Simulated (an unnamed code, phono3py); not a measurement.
# AlAs (F-43m): thermal conductivity with phono3py, part 4 of 5

Wanted: the sensitivity of κ of AlAs to the choices of the transport step.

Experimental results on record:
- thermal conductivity 98 W/m/K near room temperature (given in “Combining the AFLOW GIBBS and Elastic Libraries to efficiently and robustly screen thermo-mechanical properties of solids”, 2017, arXiv:1611.05714)

phono3py 4.10.0; DFT LDA, scalar-relativistic, plane waves, PAW; phono3py on the unnamed code's force constants.

So far, κ at 300 K (W/m/K): step 2 (relaxation-time solution) 76.5; step 14 (q-mesh of the transport sums 13×13×13, solver LBTE) 76.0; step 15 (solver RTA with coherences (SMM19)) 76.9; step 16 (delta function Gaussian, sigma 0.03 THz) 76.6; step 17 (delta function Gaussian, sigma 0.4 THz) 67.0.

### 18. Two-phonon phase space, third order supercell 3×3×3, supercell 6×6×6

The two-phonon density of states counts the channels open to a mode, without matrix elements.

phono3py.yaml reads:

```yaml
phono3py:
  version: "4.10.0"
  frequency_unit_conversion_factor: 15.633302
  symmetry_tolerance: 1.00000e-05

physical_unit:
  atomic_mass: "AMU"
  length: "angstrom"

space_group:
  type: "F-43m"
  number: 216
  Hall_symbol: "F -4 2 3"

primitive_matrix:
- [  1.000000000000000,  0.000000000000000,  0.000000000000000 ]
- [  0.000000000000000,  1.000000000000000,  0.000000000000000 ]
- [  0.000000000000000,  0.000000000000000,  1.000000000000000 ]

supercell_matrix:
- [   3,   0,   0 ]
- [   0,   3,   0 ]
- [   0,   0,   3 ]

# [primitive_cell block left out]
unit_cell:
  lattice:
  - [     0.000000000000000,     2.814544499800000,     2.814544499800000 ] # a
  - [     2.814544499800000,     0.000000000000000,     2.814544499800000 ] # b
  - [     2.814544499800000,     2.814544499800000,     0.000000000000000 ] # c
  points:
  - symbol: Al # 1
    coordinates: [  0.000000000000000,  0.000000000000000,  0.000000000000000 ]
    mass: 26.981538
    reduced_to: 1
  - symbol: As # 2
    coordinates: [  0.250000000000000,  0.250000000000000,  0.250000000000000 ]
    mass: 74.921595
    reduced_to: 2

# [supercell block left out]
phonon_supercell_matrix:
- [   6,   0,   0 ]
- [   0,   6,   0 ]
- [   0,   0,   6 ]

# [phonon_primitive_cell block left out]
# [phonon_supercell block left out]
nac:
  born_effective_charge:
  - # 1 (Al)
    - [  2.148061507413876,  0.000000000000000,  0.000000000000000 ]
    - [  0.000000000000000,  2.148061507413876,  0.000000000000000 ]
    - [  0.000000000000000,  0.000000000000000,  2.148061507413876 ]
  - # 2 (As)
    - [ -2.148061507413876,  0.000000000000000,  0.000000000000000 ]
    - [  0.000000000000000, -2.148061507413876,  0.000000000000000 ]
    - [  0.000000000000000,  0.000000000000000, -2.148061507413876 ]
  dielectric_constant:
    - [  9.442739924587883,  0.000000000000000,  0.000000000000000 ]
    - [  0.000000000000000,  9.442739924587887,  0.000000000000000 ]
    - [  0.000000000000000,  0.000000000000000,  9.442739924587887 ]
  unit_conversion_factor: 14.399645
```

On the command line:

```sh
> phono3py phono3py.yaml --mesh 23 23 23 --jdos --gp 0 --num-freq-points 80
```

Output:

```text
[banner, memory and clock lines left out]
Rust backend (phonors) using rayon (4 threads).
Running in phono3py.load mode.
Spglib version 2.8.0
----------------------------- General settings -----------------------------
Run mode: jdos
HDF5 data compression filter: gzip
Crystal structure was read from "phono3py.yaml".
Supercell (dim): [3 3 3]
Phonon supercell (dim-fc2): [6 6 6]
Primitive matrix:
  [1. 0. 0.]
  [0. 1. 0.]
  [0. 0. 1.]
Spacegroup: F-43m (216)
Use -v option to watch primitive cell, unit cell, and supercell structures.
NAC parameters were read from "phono3py.yaml".
fc3 was read from "fc3.hdf5".
fc2 was read from "fc2.hdf5".
----------------------------- Force constants ------------------------------
Max drift of fc3: 0.00000000 (zzz) 0.00000000 (zzz) 0.00000000 (zzz)
Max drift of fc2: -0.00000000 (zz) -0.00000000 (zz)
--------------------------- Calculation settings ---------------------------
Non-analytical term correction (NAC): True
NAC unit conversion factor:  14.39964
BZ integration: Tetrahedron-method
Cutoff frequency: 0.01
Number of frequency sampling points: 80
Mesh sampling: [ 23 23 23 ]
Generating grid system ... [ 23 23 23 ]
  PRB 50, 13035(R) (1994), PRB 55, 10355 (1997)
  G-cutoff distance: 1.17, Number of G-points: 307, Lambda: 0.37
--------------------------------- Joint DOS ---------------------------------
Running harmonic phonon calculations...
======================= Grid point 0 (1/1) =======================
q-point: ( 0.00  0.00  0.00)
Number of triplets: 364
Frequency
   0.000
   0.000
   0.000
  10.751
  10.751
  10.751
Tetrahedron method is used.
Calculations at 80 frequency points are divided into 8 batches.
1/8: [ 1  2  3  4  5  6  7  8  9 10]
2/8: [11 12 13 14 15 16 17 18 19 20]
3/8: [21 22 23 24 25 26 27 28 29 30]
4/8: [31 32 33 34 35 36 37 38 39 40]
5/8: [41 42 43 44 45 46 47 48 49 50]
6/8: [51 52 53 54 55 56 57 58 59 60]
7/8: [61 62 63 64 65 66 67 68 69 70]
8/8: [71 72 73 74 75 76 77 78 79 80]
JDOS is written into "jdos-m232323-g0.dat".
```

It took 1.8 s on 4 threads of Arm Neoverse V2, shared host; peak memory 0.29 GiB.

The joint density of states at Gamma has structure finer than the step of the table below, so its rows give means over 1 THz, whole bins alone (the curve runs from 0 to 23.8 THz). Peaks (THz: height): absorption class 0.6: 7.96, 1.8: 2.60, 4.2: 4.55, 7.2: 5.79; decay class 8.4: 2.03, 13.3: 6.12, 16.0: 6.71, 20.8: 6.58.

The joint density of states at Gamma by frequency; means over each step:

```
frequency (THz)  absorption class (1/THz)  decay class (1/THz)
              1                      4.33               0.0118
              2                      2.13               0.0547
              3                      1.72                0.148
              4                      2.33                0.474
              5                      2.58                 1.01
              6                      2.39                 1.55
              7                      4.96                 1.44
              8                      4.01                 1.39
              9                      1.58                 1.65
             10                     0.361                0.660
             11                    0.0584                0.324
             12                         0                 1.37
             13                         0                 5.53
             14                         0                 4.81
             15                         0                 1.68
             16                         0                 3.99
             17                         0                0.967
             18                         0               0.0566
             19                         0                    0
             20                         0                 2.68
             21                         0                 4.59
             22                         0                 1.46
             23                         0                0.275
```

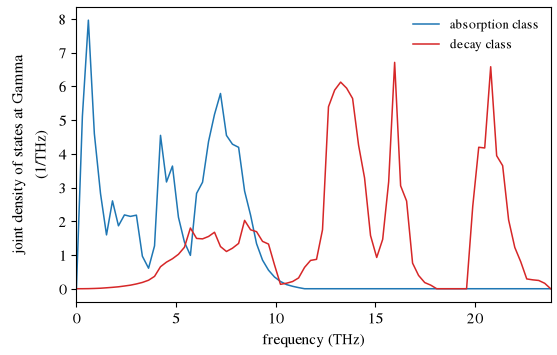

Joint density of states at Gamma against frequency.

### 19. Without the dipole term, third order supercell 3×3×3, supercell 6×6×6

Dropping the dipole term tests how much its part of the interpolation matters for κ.

phono3py.yaml is that of step 18.

On the command line:

```sh
> phono3py phono3py.yaml --mesh 19 19 19 --br --isotope --nonac --ts 100 300 600
```

Output:

```text
Rust backend (phonors) using rayon (4 threads).
Running in phono3py.load mode.
Spglib version 2.8.0
----------------------------- General settings -----------------------------
Run mode: conductivity-RTA
HDF5 data compression filter: gzip
Crystal structure was read from "phono3py.yaml".
Supercell (dim): [3 3 3]
Phonon supercell (dim-fc2): [6 6 6]
Primitive matrix:
  [1. 0. 0.]
  [0. 1. 0.]
  [0. 0. 1.]
Spacegroup: F-43m (216)
Use -v option to watch primitive cell, unit cell, and supercell structures.
fc3 was read from "fc3.hdf5".
fc2 was read from "fc2.hdf5".
----------------------------- Force constants ------------------------------
Max drift of fc3: 0.00000000 (zzz) 0.00000000 (zzz) 0.00000000 (zzz)
Max drift of fc2: -0.00000000 (zz) -0.00000000 (zz)
--------------------------- Calculation settings ---------------------------
BZ integration: Tetrahedron-method
Temperature:  100.0  300.0  600.0
Cutoff frequency: 0.01
Mesh sampling: [ 19 19 19 ]
Generating grid system ... [ 19 19 19 ]
fc3-r2q-transformation over three atoms: True
--------------------------- Phonon calculations ----------------------------
Running harmonic phonon calculations...
-------------------- Lattice thermal conductivity (RTA) --------------------
Running heat capacity calculations...
Running velocity calculations...
Running isotope scattering calculations with tetrahedron method...
======================= Grid point 0 (1/220) =======================
q-point: ( 0.00  0.00  0.00)
Boundary mean free path (millimeter): 1000.000
Mass variance parameters: 0.00e+00 0.00e+00
Number of triplets: 220
Frequency     group velocity (x, y, z)     |gv|
   0.000   (   0.000    0.000    0.000)    0.000
   0.000   (   0.000    0.000    0.000)    0.000
   0.000   (   0.000    0.000    0.000)    0.000
  10.751   (   0.000    0.000    0.000)    0.000
  10.751   (  -0.000    0.000    0.000)    0.000
  10.751   (   0.000    0.000   -0.000)    0.000
======================= Grid point 1 (2/220) =======================
q-point: ( 0.05  0.00  0.00)
Boundary mean free path (millimeter): 1000.000
Mass variance parameters: 0.00e+00 0.00e+00
Number of triplets: 670
Frequency     group velocity (x, y, z)     |gv|
   0.471   ( -16.520   16.520   16.520)   28.613
   0.471   ( -16.520   16.520   16.520)   28.613
   1.005   ( -35.554   35.554   35.554)   61.582
  10.734   (   1.204   -1.204   -1.204)    2.086
  10.734   (   1.204   -1.204   -1.204)    2.086
  10.938   ( -12.272   12.272   12.272)   21.256
[217 grid points left out]
======================= Grid point 1647 (220/220) =======================
q-point: (-0.26  0.47  0.21)
Boundary mean free path (millimeter): 1000.000
Mass variance parameters: 0.00e+00 0.00e+00
Number of triplets: 1810
Frequency     group velocity (x, y, z)     |gv|
   3.639   (   9.496    4.300   -0.000)   10.424
   3.950   (  -4.862    1.306    0.000)    5.035
   5.816   (   0.407   -2.206    0.000)    2.244
  10.026   (   5.018   -0.154   -0.000)    5.021
  10.120   (  -3.332    5.548   -0.000)    6.472
  10.260   (  -4.131   -8.648    0.000)    9.584
=================== End of collection of collisions ===================
----------- Thermal conductivity (W/m-k) with tetrahedron method -----------
#  T(K)        xx         yy         zz         yz         xz         xy
  100.0     312.714    312.714    312.714     -0.000     -0.000      0.000
  300.0      78.567     78.567     78.567     -0.000     -0.000      0.000
  600.0      38.322     38.322     38.322     -0.000     -0.000      0.000

Thermal conductivity related properties were written into
"kappa-m191919.hdf5".
Summary of calculation was written in "phono3py.yaml".
```

Run time: 39 s. Hardware: 4 threads; peak memory 0.29 GiB.

This step gave:

```yaml
kappa_at_300_k: 78.57 W/m/K
kappa_xx_yy_zz_at_300_k: 78.57, 78.57, 78.57 W/m/K
```

W/m/K. Kappa, by row:

```
T (K)     xx     yy     zz  yz  xz  xy
  100  312.7  312.7  312.7   0   0   0
  300  78.57  78.57  78.57   0   0   0
  600  38.32  38.32  38.32   0   0   0
```

κ at 300 K goes from 76.5 to 78.6 W/(m K). Only the interpolation between the solved wavevectors changes, and the fewer these are, the more it matters.

### 20. A changed mass, third order supercell 3×3×3, supercell 6×6×6

Changing one mass at fixed force constants separates the effect of mass from that of bonding.

phono3py.yaml is that of step 19.

On the command line:

```sh
> phono3py phono3py.yaml --mesh 19 19 19 --br --mass 13.491 74.922 --ts 100 300 600
```

Output:

```text
[banner, memory and clock lines left out]
Rust backend (phonors) using rayon (4 threads).
Running in phono3py.load mode.
Spglib version 2.8.0
----------------------------- General settings -----------------------------
Run mode: conductivity-RTA
HDF5 data compression filter: gzip
Crystal structure was read from "phono3py.yaml".
Supercell (dim): [3 3 3]
Phonon supercell (dim-fc2): [6 6 6]
Primitive matrix:
  [1. 0. 0.]
  [0. 1. 0.]
  [0. 0. 1.]
Spacegroup: F-43m (216)
Use -v option to watch primitive cell, unit cell, and supercell structures.
NAC parameters were read from "phono3py.yaml".
fc3 was read from "fc3.hdf5".
fc2 was read from "fc2.hdf5".
----------------------------- Force constants ------------------------------
Max drift of fc3: 0.00000000 (zzz) 0.00000000 (zzz) 0.00000000 (zzz)
Max drift of fc2: -0.00000000 (zz) -0.00000000 (zz)
--------------------------- Calculation settings ---------------------------
Non-analytical term correction (NAC): True
NAC unit conversion factor:  14.39964
BZ integration: Tetrahedron-method
Temperature:  100.0  300.0  600.0
Cutoff frequency: 0.01
Mesh sampling: [ 19 19 19 ]
Generating grid system ... [ 19 19 19 ]
fc3-r2q-transformation over three atoms: True
--------------------------- Phonon calculations ----------------------------
  PRB 50, 13035(R) (1994), PRB 55, 10355 (1997)
  G-cutoff distance: 1.17, Number of G-points: 307, Lambda: 0.37
Running harmonic phonon calculations...
-------------------- Lattice thermal conductivity (RTA) --------------------
Running heat capacity calculations...
Running velocity calculations...
======================= Grid point 0 (1/220) =======================
q-point: ( 0.00  0.00  0.00)
Boundary mean free path (millimeter): 1000.000
Number of triplets: 220
Frequency     group velocity (x, y, z)     |gv|
   0.000   (   0.000    0.000    0.000)    0.000
   0.000   (   0.000    0.000    0.000)    0.000
   0.000   (   0.000    0.000    0.000)    0.000
  14.162   (  -0.000    0.000    0.000)    0.000
  14.162   (   0.000    0.000   -0.000)    0.000
  14.162   (   0.000    0.000    0.000)    0.000
======================= Grid point 1 (2/220) =======================
q-point: ( 0.05  0.00  0.00)
Boundary mean free path (millimeter): 1000.000
Number of triplets: 670
Frequency     group velocity (x, y, z)     |gv|
   0.503   ( -17.678   17.678   17.678)   30.620
   0.503   ( -17.678   17.678   17.678)   30.620
   1.100   ( -38.539   38.539   38.539)   66.751
  14.138   (   1.660   -1.660   -1.660)    2.875
  14.138   (   1.660   -1.660   -1.660)    2.875
  15.598   (  -0.694    0.694    0.694)    1.202
[217 grid points left out]
======================= Grid point 1647 (220/220) =======================
q-point: (-0.26  0.47  0.21)
Boundary mean free path (millimeter): 1000.000
Number of triplets: 1810
Frequency     group velocity (x, y, z)     |gv|
   3.919   (  13.153    5.425   -0.000)   14.227
   4.190   (  -7.982    0.459    0.000)    7.995
   5.821   (   0.124   -2.267    0.000)    2.270
  13.152   (  -0.803    0.073    0.000)    0.807
  13.714   (  -0.258    7.356   -0.000)    7.360
  14.323   (  -2.101  -11.886    0.000)   12.071
=================== End of collection of collisions ===================
----------- Thermal conductivity (W/m-k) with tetrahedron method -----------
#  T(K)        xx         yy         zz         yz         xz         xy
  100.0     390.605    390.605    390.605     -0.000      0.000      0.000
  300.0     108.013    108.013    108.013     -0.000      0.000      0.000
  600.0      53.293     53.293     53.293     -0.000      0.000      0.000

Thermal conductivity related properties were written into
"kappa-m191919.hdf5".
Summary of calculation was written in "phono3py.yaml".
```

The job ended after 34 s (4 threads; peak memory 0.29 GiB).

Numbers from this step:

* κ at 300 K: 108 W/m/K
* κ xx, yy, zz at 300 K: 108, 108, 108 W/m/K

W/m/K. Kappa, by row:

| T (K) | xx | yy | zz | yz | xz | xy |
| --- | --- | --- | --- | --- | --- | --- |
| 100 | 390.6 | 390.6 | 390.6 | 0 | 0 | 0 |
| 300 | 108 | 108 | 108 | 0 | 0 | 0 |
| 600 | 53.29 | 53.29 | 53.29 | 0 | 0 | 0 |

Without isotope scattering in either run, κ at 300 K goes from 76.5 to 108 W/(m K).

(Continued in part 5 of 5.)

[Logs are printed without paths, hosts, clocks, repeated set-up lines and the standing remarks that a program may print on its own settings, such as how far it seeks lower states.]

[Hosts, paths, dates, database ids (printed as entryN), source tags and the programs' standing remarks are cut or masked in the printed files.]

[A step with changed settings may run another functional than the one named; its input shows which.]
